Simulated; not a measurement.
Single-point calculation, with input and output: VP$_{4}$

System: VP$_{4}$ (C2/c, 10 atoms in the cell).
Method: DFT PBE, scalar-relativistic, plane waves, PAW, spin-polarised.

The structure derives from a Materials Project entry. It belongs to a series of runs on one base structure; here: structure listed in a database for this formula (C2/c, No. 15). Figures and captions count atoms from 1; the log counts them from 0 in places.

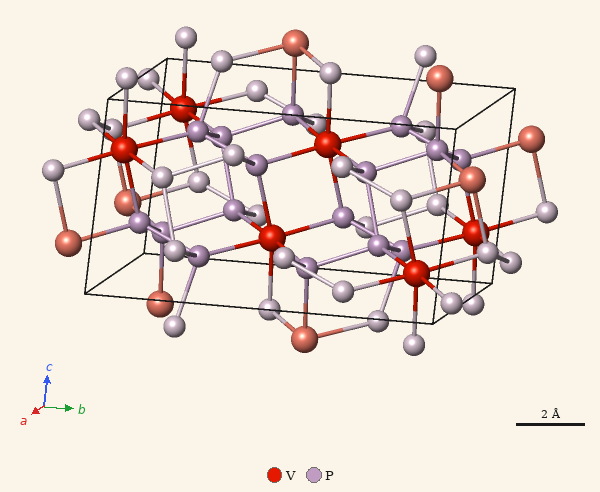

Figure 1. The structure (ball-and-stick view of the cell 2 times as large as that of the calculation, set on its symmetry axes, seen slightly off an axis; neighbours outside the cell are drawn fainter). Near neighbours in the crystal (not all of them lie inside the picture): V has 6 P at 2.34 to 2.42 Å; P has 3 P at 2.21 to 2.24 Å and 1 V at 2.38 Å; P has 2 P at 2.20 to 2.24 Å and 2 V at 2.34 to 2.42 Å.

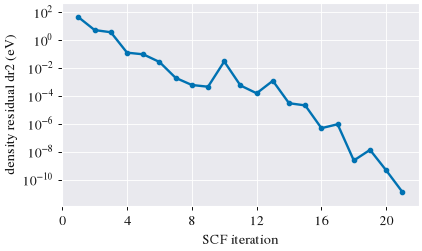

Figure 2. Convergence of the self-consistent field: density residual dr2 against the SCF iteration. The residual falls unevenly and jumps up by a factor of two or more 3 times on the way down.

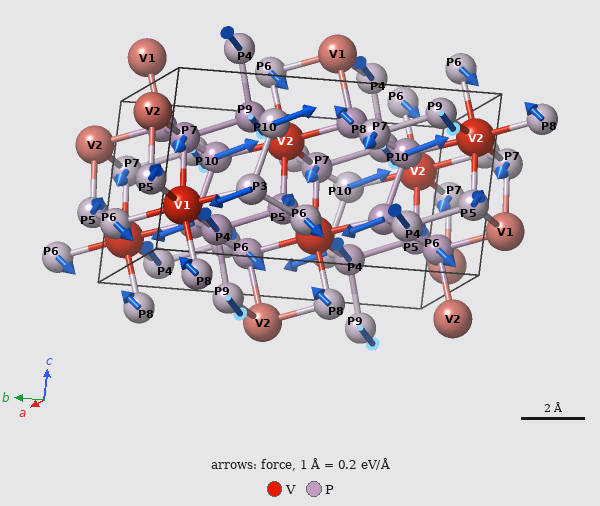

Figure 3. Forces on the atoms as blue arrows (ball-and-stick view of the cell 2 times as large as that of the calculation, set on its symmetry axes, seen at an oblique angle; neighbours outside the cell are drawn fainter; atoms are numbered from 1 in the order of the input). The largest act on P3, P4, P9, P10 (0.32 eV/Å); P5, P6, P7, P8 (0.17 eV/Å). The geometry is not a stationary point of this energy.

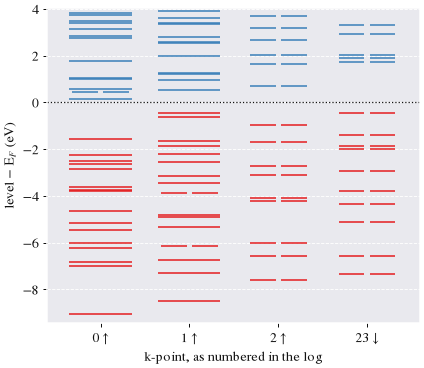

Figure 4. Kohn–Sham levels near the Fermi level (dotted) at the few k-points that the log prints; levels within 0.02 eV of each other stand side by side. The system is metallic on the full mesh.

The input that produced these results follows, with the program's output.

The input
```yaml
crystal:
  lattice:
    - [2.6207670564, -5.4767869432, 0.0]
    - [2.6207670564, 5.4767869432, 0.0]
    - [-2.0553855862, 0.0, 5.4716685399]
  atoms:
    - { symbol: V, position: [0.06326349, 0.93673651, 0.25], spin: 2.0 }
    - { symbol: V, position: [0.93673651, 0.06326349, 0.75], spin: 2.0 }
    - { symbol: P, position: [0.94853416, 0.50135806, 0.31059449] }
    - { symbol: P, position: [0.49864194, 0.05146584, 0.18940551] }
    - { symbol: P, position: [0.6355129, 0.81372399, 0.3223852] }
    - { symbol: P, position: [0.18627601, 0.3644871, 0.1776148] }
    - { symbol: P, position: [0.3644871, 0.18627601, 0.6776148] }
    - { symbol: P, position: [0.81372399, 0.6355129, 0.8223852] }
    - { symbol: P, position: [0.50135806, 0.94853416, 0.81059449] }
    - { symbol: P, position: [0.05146584, 0.49864194, 0.68940551] }
basis:
  ecutwfc: 420
kpoints:
  mp_grid: { grid: [4, 4, 4] }
hamiltonian:
  xc: pbe
scf:
  occupations: { method: gaussian, width: 0.1 }
  lower_state_search: "off"
output:
  forces: true
  stress: true
  eigenvalues: true
  populations: true
magnetization:
  spin_polarized: true
```

Launch command:
```bash
dft run input.yaml --threads 4 --pin off --max-ram 10240MiB --backend cpu --events-out ev --progress --plain --runs-dir out
```

Log
```
Engine: dft, x86_64-unknown-linux-gnu
Pseudopotentials: kind: paw
Pseudopotential: V, paw, valence charge 13, recommended cutoff 420 eV (normal), V.paw
Pseudopotential: P, paw, valence charge 5, recommended cutoff 420 eV (normal), P.paw
Functional definition: PBE
  parameter kappa = 0.804
  parameter beta = 0.06672455060314922
  exchange = pbe_x(kappa = kappa, mu = beta*pi^2/3)
  correlation = pbe_c(beta = beta)
Crystal: 10 atoms, lattice volume = 157.074 Å³
Basis set: ecut = 420 eV, 3063 PW (Γ), exchange–correlation on 90×90×80 points (8 copies of the dense FFT grid, shifted against one another)
Bands: 45, of which v1, the nominal top of the filled ones, is band 33 counted from 1 (32 counted from 0)
Symmetry: 4 space group operations
Space group: C2/c (ITA 15), of the structure as read, at distance tolerance 5.4e-5 Å
Magnetic group: BNS 15.85 (UNI 92), of the structure as read, at distance tolerance 5.4e-5 Å
k-points: 24 of 64
Non-local potential: V, projectors of the file, l = 0: 3, l = 1: 2, l = 2: 3, l = 3: 1
Non-local potential: P, projectors of the file, l = 0: 2, l = 1: 2, l = 2: 2
PAW form: soft (Blöchl's): semilocal exchange-correlation on the pseudo side does not see the compensation charge
PAW one-centre angular grid: V, 590 points (default); XC on 64 Gauss nodes
PAW one-centre angular grid: P, 110 points (default); XC on 64 Gauss nodes
Initial density: superposition of atomic densities (chi_scale 0.1, normalization cell, long waves kept (reshape's long-wave potential 0.02 eV rms))
Starting moments: Σ|m| = 4 μB on 2 of 10 sites
Initial wavefunctions: pseudopotential atomic-orbital guess
Functional: x = pbe(κ = 0.804, μ = 0.2195149727645171), c = pbe(β = 0.06672455060314922)
SCF iter   1: F=—  HF=-11878.451402 eV  |F-HF|=—  |Δ(HF+E_count)|=         —  Δρ=7.65e-2 (↑3.92e-2 ↓7.65e-2)  dr2=4.34e1  dr2_m=1.00e0  M=2.176 μB ∫|m|=3.151 μB  β_m=0.30  ethr=3.10e-3  ⟨swp⟩=8.0  Hψ=10474  notcnv=0  defer=1
preconditioner: auto → Kerker (q_TF=auto, 2.361 Å⁻¹)  [metal: Δε(μ)=0.013 eV  Ē_g=7.845 eV  σ=0.100 eV  W_gap=0.08  n_scr=36 (ndim 8)  ℏωp=21.0 eV  f_vac=0.000  D(μ)=5.32/eV (n_scr^D=38)]
spin=Collinear: Kerker preconditioning applied to the charge; magnetization (m = ρ↑ − ρ↓) channel mixes plain (no charge-response kernel on spin).
SCF iter   2: F=—  HF=-11875.207440 eV  |F-HF|=—  |Δ(HF+E_count)|=    3.24e0  Δρ=5.25e-2 (↑5.25e-2 ↓2.85e-2)  dr2=5.20e0  dr2_m=1.56e0  M=1.682 μB ∫|m|=2.270 μB  β_m=0.30  ethr=3.10e-3  ⟨swp⟩=3.9  Hψ=4911  notcnv=0  defer=224
SCF iter   3: F=—  HF=-11874.603977 eV  |F-HF|=—  |Δ(HF+E_count)|=   6.03e-1  Δρ=3.01e-2 (↑3.01e-2 ↓2.62e-2)  dr2=3.63e0  dr2_m=7.42e-1  M=1.710 μB ∫|m|=2.272 μB  β_m=0.30  ethr=3.10e-3  ⟨swp⟩=2.8  Hψ=3906  notcnv=0  defer=244
SCF iter   4: F=—  HF=-11873.788953 eV  |F-HF|=—  |Δ(HF+E_count)|=   8.15e-1  Δρ=2.03e-2 (↑1.42e-2 ↓2.03e-2)  dr2=1.25e-1  dr2_m=4.05e-1  M=1.637 μB ∫|m|=2.160 μB  β_m=0.30  ethr=3.10e-3  ⟨swp⟩=3.3  Hψ=3984  notcnv=0  defer=244
SCF iter   5: F=—  HF=-11873.824497 eV  |F-HF|=—  |Δ(HF+E_count)|=   3.55e-2  Δρ=1.74e-2 (↑1.74e-2 ↓1.34e-2)  dr2=9.52e-2  dr2_m=3.28e-1  M=1.480 μB ∫|m|=1.946 μB  β_m=0.30  ethr=1.89e-4  ⟨swp⟩=2.7  Hψ=3988  notcnv=0  defer=245
SCF iter   6: F=—  HF=-11873.864356 eV  |F-HF|=—  |Δ(HF+E_count)|=   3.99e-2  Δρ=1.26e-2 (↑1.06e-2 ↓1.26e-2)  dr2=2.70e-2  dr2_m=1.91e-1  M=1.443 μB ∫|m|=1.870 μB  β_m=0.30  ethr=1.44e-4  ⟨swp⟩=2.4  Hψ=2972  notcnv=0  defer=245
SCF iter   7: F=—  HF=-11873.886761 eV  |F-HF|=—  |Δ(HF+E_count)|=   2.24e-2  Δρ=1.01e-2 (↑9.71e-3 ↓1.01e-2)  dr2=1.96e-3  dr2_m=1.41e-1  M=1.351 μB ∫|m|=1.743 μB  β_m=0.30  ethr=4.10e-5  ⟨swp⟩=2.1  Hψ=2652  notcnv=0  defer=245
SCF iter   8: F=—  HF=-11873.905528 eV  |F-HF|=—  |Δ(HF+E_count)|=   1.88e-2  Δρ=8.59e-3 (↑8.19e-3 ↓8.59e-3)  dr2=6.04e-4  dr2_m=1.01e-1  M=1.275 μB ∫|m|=1.637 μB  β_m=0.30  ethr=2.97e-6  ⟨swp⟩=2.4  Hψ=3547  notcnv=0  defer=245
Mixer restart at iter 8: flushing history
spin-set hold released at iteration 8 (site moments contracting): the magnetisation degrees of freedom join the quasi-Newton model from the next iteration; the mixer history was flushed
SCF iter   9: F=—  HF=-11873.918970 eV  |F-HF|=—  |Δ(HF+E_count)|=   1.34e-2  Δρ=7.47e-3 (↑7.47e-3 ↓7.12e-3)  dr2=4.54e-4  dr2_m=7.65e-2  M=1.201 μB ∫|m|=1.535 μB  β_m=0.37  ethr=9.15e-7  ⟨swp⟩=2.7  Hψ=3412  notcnv=0  defer=245
SCF iter  10: F=—  HF=-11873.957371 eV  |F-HF|=—  |Δ(HF+E_count)|=   3.84e-2  Δρ=5.56e-3 (↑2.12e-3 ↓5.56e-3)  dr2=2.92e-2  dr2_m=2.07e-2  M=0.925 μB ∫|m|=1.166 μB  β_m=0.48  ethr=6.88e-7  ⟨swp⟩=3.0  Hψ=4348  notcnv=0  defer=245
SCF iter  11: F=—  HF=-11873.975711 eV  |F-HF|=—  |Δ(HF+E_count)|=   1.83e-2  Δρ=2.10e-3 (↑2.10e-3 ↓1.93e-3)  dr2=5.59e-4  dr2_m=5.61e-3  M=0.565 μB ∫|m|=0.730 μB  β_m=0.74  ethr=6.88e-7  ⟨swp⟩=3.5  Hψ=4631  notcnv=0  defer=231
SCF iter  12: F=—  HF=-11873.990212 eV  |F-HF|=—  |Δ(HF+E_count)|=   1.45e-2  Δρ=1.36e-3 (↑1.36e-3 ↓1.28e-3)  dr2=1.54e-4  dr2_m=2.46e-3  M=0.303 μB ∫|m|=0.405 μB  β_m=0.85  ethr=6.88e-7  ⟨swp⟩=3.1  Hψ=4322  notcnv=0  defer=231
SCF iter  13: F=—  HF=-11873.998179 eV  |F-HF|=—  |Δ(HF+E_count)|=   7.97e-3  Δρ=8.27e-4 (↑8.27e-4 ↓3.44e-4)  dr2=1.21e-3  dr2_m=3.50e-4  M=-0.043 μB ∫|m|=0.060 μB  β_m=0.93  ethr=2.33e-7  ⟨swp⟩=4.1  Hψ=5017  notcnv=0  defer=230
SCF iter  14: F=—  HF=-11873.998417 eV  |F-HF|=—  |Δ(HF+E_count)|=   2.38e-4  Δρ=1.09e-4 (↑1.09e-4 ↓8.16e-5)  dr2=2.99e-5  dr2_m=7.15e-6  M=0.008 μB ∫|m|=0.012 μB  β_m=0.97  ethr=2.33e-7  ⟨swp⟩=2.5  Hψ=3640  notcnv=0  defer=228
SCF iter  15: F=—  HF=-11873.998367 eV  |F-HF|=—  |Δ(HF+E_count)|=   4.97e-5  Δρ=1.02e-4 (↑1.02e-4 ↓4.25e-5)  dr2=2.08e-5  dr2_m=5.27e-6  M=0.010 μB ∫|m|=0.013 μB  β_m=0.98  ethr=4.53e-8  ⟨swp⟩=2.5  Hψ=3753  notcnv=0  defer=228
SCF iter  16: F=—  HF=-11873.998375 eV  |F-HF|=—  |Δ(HF+E_count)|=   7.89e-6  Δρ=2.79e-5 (↑2.08e-5 ↓2.79e-5)  dr2=4.89e-7  dr2_m=7.92e-7  M=0.003 μB ∫|m|=0.004 μB  β_m=0.99  ethr=3.16e-8  ⟨swp⟩=2.4  Hψ=3402  notcnv=0  defer=228
SCF iter  17: F=—  HF=-11873.998376 eV  |F-HF|=—  |Δ(HF+E_count)|=   1.18e-6  Δρ=2.43e-5 (↑2.43e-5 ↓1.11e-5)  dr2=9.27e-7  dr2_m=3.28e-7  M=-0.002 μB ∫|m|=0.003 μB  β_m=1.00  ethr=7.41e-10  ⟨swp⟩=3.1  Hψ=3770  notcnv=0  defer=228
iter 18 did not close the SCF: its close was put off for a magnetic moment that had not settled (scf_convergence_deferred on its scf_iter line)
SCF iter  18: F=-11873.998376 eV  HF=-11873.998376 eV  |F-HF|=1.27e-8  |Δ(HF+E_count)|=   3.73e-7  Δρ=3.60e-6 (↑3.60e-6 ↓3.02e-6)  dr2=2.36e-9  dr2_m=1.47e-8  M=-0.000 μB ∫|m|=0.001 μB  β_m=1.00  ethr=1.52e-10  ⟨swp⟩=12.7  Hψ=12677  notcnv=0
iter 19 did not close the SCF: its close was put off for a magnetic moment that had not settled (scf_convergence_deferred on its scf_iter line)
SCF iter  19: F=-11873.998376 eV  HF=-11873.998376 eV  |F-HF|=9.90e-9  |Δ(HF+E_count)|=   2.83e-8  Δρ=2.72e-6 (↑2.72e-6 ↓1.26e-6)  dr2=1.36e-8  dr2_m=3.98e-9  M=-0.000 μB ∫|m|=0.000 μB  β_m=1.00  ethr=3.58e-12  ⟨swp⟩=1.3  Hψ=5988  notcnv=0
iter 20 did not close the SCF: its close was put off for a magnetic moment that had not settled (scf_convergence_deferred on its scf_iter line)
SCF iter  20: F=-11873.998376 eV  HF=-11873.998376 eV  |F-HF|=3.13e-10  |Δ(HF+E_count)|=   5.89e-9  Δρ=4.86e-7 (↑4.86e-7 ↓2.06e-7)  dr2=4.61e-10  dr2_m=1.23e-10  M=-0.000 μB ∫|m|=0.000 μB  β_m=1.00  ethr=3.58e-12  ⟨swp⟩=1.2  Hψ=5992  notcnv=0
SCF iter  21: F=-11873.998376 eV  HF=-11873.998376 eV  |F-HF|=3.64e-12  |Δ(HF+E_count)|=  1.80e-10  Δρ=6.04e-8 (↑6.04e-8 ↓4.52e-8)  dr2=1.30e-11  dr2_m=2.19e-12  M=-0.000 μB ∫|m|=0.000 μB  ethr=1.00e-12  ⟨swp⟩=1.1  Hψ=5956  notcnv=0
WARN: the starting moments were not kept: the SCF closed with an absolute magnetisation of 5.7e-6 μB, where they sum to 4 μB in size (2 sites). That is at most 0.1 of that sum. Measured as dr2_m measures the in/out step, that magnetisation stands 6.9e-12 eV from none, at or under the dr2_threshold of 1.0e-7 eV: it is no larger than a step whose dr2_m would equal this threshold. The system may hold no moment; this SCF shows only that its start led to no more than that. To try another start: raise the starting moments (crystal.atoms[].spin, magnetization.per_species, magnetization.initial_magnetization, or on a non-collinear deck that types none of these the spinor_matrix: blocks that start its atoms; where the total moment is fixed, keep their sum and leave initial_magnetization as it is; typed ones take the place of any that the run laid by itself, positive ones on a crystal's lanthanoids without a Hubbard term where scf.initial_density.shell_occupations: [] is typed) or, if the notice of its spin-set hold's release reads "site moments contracting" or "site moments show no strong build", lengthen the hold (scf.mixing.spin_hold: { on: { confirm: 4 } }). Each may lead to a state that holds a moment. A second SCF, from the converged charge density, with the starting moments and any scf.initial_density.shell_occupations laid on it anew, would have followed, and was not run: the deck does not ask for one (magnetization.retry_lost_moments is false, the default). To let it run, set magnetization.retry_lost_moments: true and run the deck again, where that key's refused combinations let it; where memory then withholds it, that run's warning says so.
SCF 1 converged in 21 iterations: F = -11873.998376 eV  dr2 = 1.30e-11
  greatest PAW one-centre occupation: 1.000 electrons in one spin orbital (limit 2), on the V atom at site 1 (counted from 0), in its partial waves of l = 0
SCF converged after 21 iterations
Magnetization: -0.0000 μB (33.0000 up, 33.0000 down)
Absolute magnetization: 0.0000 μB (∫|ρ↑−ρ↓|, with the PAW one-centre terms)
Spin contamination: 0.0000 ħ² per cell (⟨S²⟩ above its minimum at these occupations)
Per-site moments (μB) at R_I (Å): [(-1.7059761085479865e-6, 0.9654163322039663), (-1.7059761085159026e-6, 0.9654163322039663), (2.505548008941295e-8, 0.9119645978191476), (2.505547995993733e-8, 0.9119645978191476), (1.063028874628268e-7, 0.9093046598552256), (1.0630288746142065e-7, 0.9093046598552256), (1.0630288749079631e-7, 0.9093046598552257), (1.0630288749370726e-7, 0.9093046598552257), (2.5055479942939317e-8, 0.9119645978191475), (2.505548001640313e-8, 0.9119645978191475)]
Free energy (F): -11873.998376 eV
Harris-Foulkes:  -11873.998376 eV  (|F-HF|=3.64e-12)
Internal energy: -11873.979314 eV  (E = F + TS)
E sigma→0 (E₀):  -11873.988845 eV
Entropy (-TS):   -0.019062 eV (-1.906 meV/atom)
Fermi energy:    10.459701 eV
--- Per-component energies (eV) ---
  E_band       = -305.706233
  E_kinetic    = 1249.207246
  E_local      = -3476.046693  (includes V_loc(G=0)·N_el)
  E_nonlocal   = 176.955842
  E_hartree    = 1513.426710
  E_xc         = -759.152929
  E_vxc        = -825.638022  (∫ρ·V_xc dr)
  E_paw        = -6780.840324  (= ΣΔE_a)
  E_vpaw       = -457.038360  (= ΣTr[D̂ρ^β])
  E_aug_tail   = 0.000558  (compensation charges beyond the density's cutoff)
  E_ewald      = -3797.529724
  E_smearing   = -0.019062  (= −TS)
  E_closure    = -0.000000  (closes the sum)
  Σ components = -11873.998376   (vs F -11873.998376, Δ=0.00e0)
--- Forces (eV/Å), atoms counted from 1 ---
  atom   1  V      0.00000000     0.05174133     0.00000000
  atom   2  V     -0.00000000    -0.05174133    -0.00000000
  atom   3  P      0.24083091     0.20004257    -0.07078042
  atom   4  P     -0.24083091     0.20004257     0.07078042
  atom   5  P      0.07694952    -0.09401968     0.12303036
  atom   6  P     -0.07694952    -0.09401968    -0.12303036
  atom   7  P     -0.07694952     0.09401968    -0.12303036
  atom   8  P      0.07694952     0.09401968     0.12303036
  atom   9  P      0.24083091    -0.20004257    -0.07078042
  atom  10  P     -0.24083091    -0.20004257     0.07078042
  max |Σ_I F_I| component: 5.55e-17 eV/Å
--- Stress (GPa, compression-positive) ---
        2.427390      -0.000000       0.434111
       -0.000000       2.172227      -0.000000
        0.434111      -0.000000       0.669075
  P = ⅓ Tr σ = 1.7562 GPa (17.562 kbar)
--- Band table (eV; the first three rows and the last of 48) ---
  k-point 0 ↑: bands = ["-53.3824", "-53.3762", "-27.4067", "-27.3384", "-27.2655", "-27.2570", "-27.1832", "-27.1736", "-5.1232", "-2.5695", "-1.0917", "-0.9628", "-0.1328", "0.5098", "1.3981", "3.4475", "3.6150", "4.2213", "4.4602", "4.9880", "5.3067", "5.8161", "6.6714", "6.7094", "6.8421", "7.5887", "7.8367", "7.9498", "8.1931", "8.8970", "10.5966", "10.9063", "10.9121", "11.0387", "11.4576", "11.5108", "12.2434", "13.2026", "13.3014", "13.5866", "13.8333", "13.9527", "14.1864", "14.2821", "14.5372"]
  k-point 1 ↑: bands = ["-53.3815", "-53.3771", "-27.3980", "-27.3504", "-27.2623", "-27.2571", "-27.1817", "-27.1749", "-4.8780", "-3.1947", "-1.0891", "-0.9855", "0.1121", "0.4661", "1.9562", "3.1657", "3.7311", "4.3031", "4.3072", "5.1358", "5.5553", "5.6537", "6.5691", "6.5755", "6.9939", "7.2888", "7.8903", "8.2609", "8.6035", "8.7882", "9.8168", "10.0163", "11.0019", "11.3945", "11.6540", "11.7121", "12.4436", "13.0133", "13.0430", "13.2654", "13.8147", "13.8439", "14.0554", "14.3530", "14.6176"]
  k-point 2 ↑: bands = ["-53.3793", "-53.3793", "-27.3756", "-27.3756", "-27.2583", "-27.2583", "-27.1783", "-27.1783", "-4.1797", "-4.1797", "-1.0377", "-1.0377", "0.3240", "0.3240", "2.8816", "2.8816", "3.9071", "3.9071", "4.4445", "4.4445", "6.2328", "6.2328", "6.3774", "6.3774", "7.3303", "7.3303", "7.7256", "7.7256", "8.7432", "8.7432", "9.4935", "9.4935", "11.1690", "11.1690", "12.1030", "12.1030", "12.4816", "12.4816", "13.1115", "13.1115", "13.6325", "13.6325", "14.1486", "14.1486", "14.5467"]
  k-point 23 ↓: bands = ["-53.3793", "-53.3793", "-27.3756", "-27.3756", "-27.2584", "-27.2584", "-27.1783", "-27.1783", "-3.9658", "-3.9658", "-1.4682", "-1.4682", "0.0019", "0.0019", "3.1141", "3.1141", "3.8795", "3.8795", "5.3505", "5.3505", "6.0888", "6.0888", "6.6867", "6.6867", "7.5414", "7.5414", "8.4607", "8.4607", "8.5742", "8.5742", "9.0772", "9.0772", "10.0219", "10.0219", "12.1789", "12.1789", "12.3316", "12.3316", "12.4713", "12.4713", "13.3642", "13.3642", "13.7515", "13.7515", "14.6572"]
--- Löwdin populations: 10 sites ---
  site symbol       q [e]    m [muB]
     0      V     12.6690    -0.0000
     1      V     12.6690    -0.0000
     2      P      4.8872     0.0000
     3      P      4.8872     0.0000
     4      P      5.0549     0.0000
     5      P      5.0549     0.0000
     6      P      5.0549     0.0000
     7      P      5.0549     0.0000
     8      P      4.8872     0.0000
     9      P      4.8872     0.0000
  spilling = 0.013544 (of n_electrons = 66.000000)
```

File populations.tsv
```
# site	symbol	l	j	q_up	q_dn
# orbitals = lowdin
# n_electrons = 66.000000
# spilling = 0.013544
0	V	0_3S	-	0.992323	0.992323
0	V	0_4S	-	0.256186	0.256186
0	V	1_3P	-	2.994134	2.994134
0	V	2_3D	-	2.091851	2.091853
1	V	0_3S	-	0.992323	0.992323
1	V	0_4S	-	0.256186	0.256186
1	V	1_3P	-	2.994134	2.994134
1	V	2_3D	-	2.091851	2.091853
2	P	0_3S	-	0.755456	0.755456
2	P	1_3P	-	1.688131	1.688131
3	P	0_3S	-	0.755456	0.755456
3	P	1_3P	-	1.688131	1.688131
4	P	0_3S	-	0.760459	0.760459
4	P	1_3P	-	1.766972	1.766972
5	P	0_3S	-	0.760459	0.760459
5	P	1_3P	-	1.766972	1.766972
6	P	0_3S	-	0.760459	0.760459
6	P	1_3P	-	1.766972	1.766972
7	P	0_3S	-	0.760459	0.760459
7	P	1_3P	-	1.766972	1.766972
8	P	0_3S	-	0.755456	0.755456
8	P	1_3P	-	1.688131	1.688131
9	P	0_3S	-	0.755456	0.755456
9	P	1_3P	-	1.688131	1.688131
```

Key numbers

| quantity | value |
| --- | --- |
| outcome | converged |
| space group (tolerance 0.01 Å) | C2/c (15) |
| electrons treated | 66 |
| free energy | −11873.9984 eV |
| Fermi energy | 10.460 eV |
| gap on the k-point mesh | none (metallic) |
| net moment of the cell | 0.00 μB |
| integrated absolute moment | 0.00 μB |
| pressure | 1.76 GPa |
| largest force (length of the vector) | 0.321 eV/Å |
| hardware | 4 threads of Intel Xeon (Granite Rapids), 192 GiB of memory available, shared host |
| wall time | 7.9 s (CPU time 27 s) |
| peak memory | 0.73 GiB |

The program warns: some starting moments were not kept.
